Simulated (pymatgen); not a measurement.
# SrMnO₃ seen with X-rays and with neutrons

SrMnO₃, hexagonal, space group P6₃mc (No. 186), a = 5.452 Å and c = 9.093 Å (computed by DFT). The two patterns below are simulations from the same structure, for Cu Kα radiation (1.5418 Å) and neutrons of 1.909 Å (without magnetic scattering). The axis Q = 4π sin θ/λ doesn’t depend on the wavelength, so lines of the same planes stand at the same place.

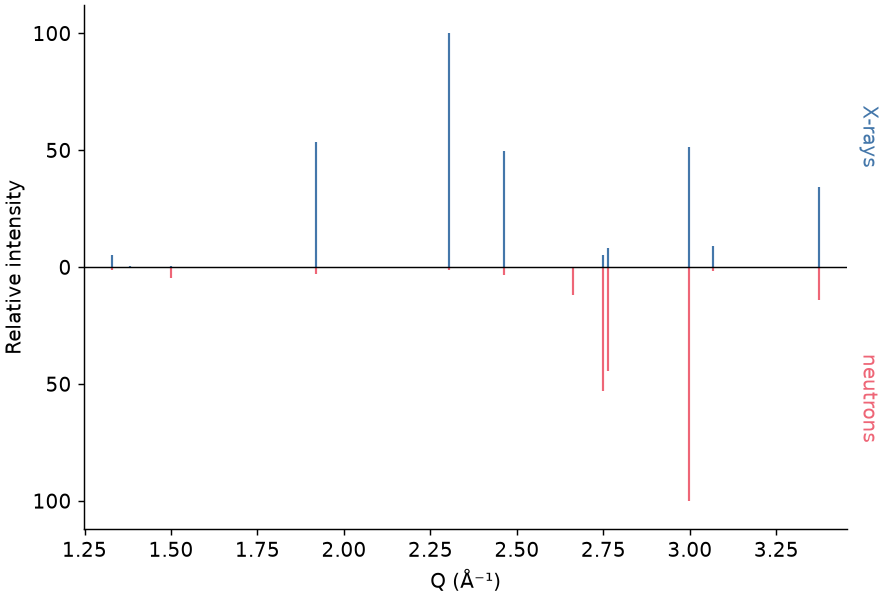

In the range that both cover, (110) (d = 2.726 Å) is the strongest line with X-rays and (202) (d = 2.095 Å) with neutrons. (202) goes from 51 % with X-rays to 100 % with neutrons. (110) goes from 100 % with X-rays to 1 % with neutrons. X-rays scatter from electrons, so Sr with 38 of them outweighs O with 8, and the atoms' scattering falls off towards high Q. Neutrons scatter from nuclei, without such a fall-off, and with scattering lengths that have nothing to do with the number of electrons: 7.0 fm for Sr, −3.7 fm for Mn and 5.8 fm for O. The negative sign of Mn means a phase opposite to that of the other nuclei. The X-ray pattern was computed with B factors of 0.6 to 0.9 Å², the neutron pattern with the atoms at rest. Both patterns are scaled to their strongest line in the range shown; lines under about 0.5 % are missing. The run says nothing on whether this crystal structure is the stable one.

Run times and hardware (pymatgen, SrMnO3), all on 1 thread of Arm Neoverse V2, shared host:

| run | wall time |
| --- | --- |
| X-ray powder pattern | 1.2 s |
| neutron powder pattern | 1.2 s |
